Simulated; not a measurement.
# Relaxation around Ga on the Mg site in MgF₂

Ga on the Mg site in MgF₂, a crystal with space group P4₂/mnm: neutral, in a supercell of 72 atoms whose total spin moment was set to 1 μB. The atoms were relaxed with PBEsol.

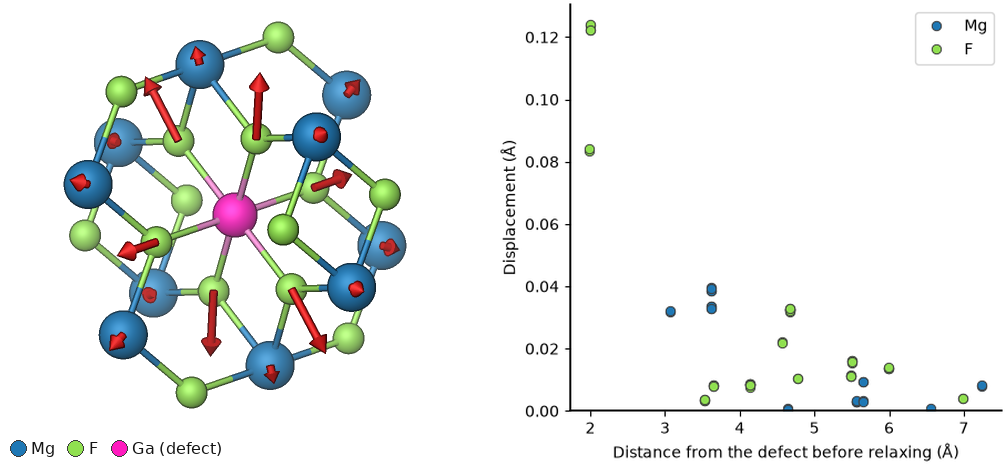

Left: the surroundings of the defect before relaxing, with arrows 12 times as long as the displacements. Right: how far each other atom moves.

The nearest neighbours of the Ga atom are six F. Their distance from it grows from 2.00 to 2.11 Å on average. The largest displacement of another atom is 0.12 Å; beyond 4.6 Å, half the shortest distance between a defect and its periodic image, no atom moves by more than 0.04 Å.

Run time: 1.9 min on 4 threads of Arm Neoverse V1, shared host (relaxation of atoms, PBEsol, spin-polarised, Mg23GaF48, 72 atoms, k-mesh 1×1×1, cutoff 420 eV).
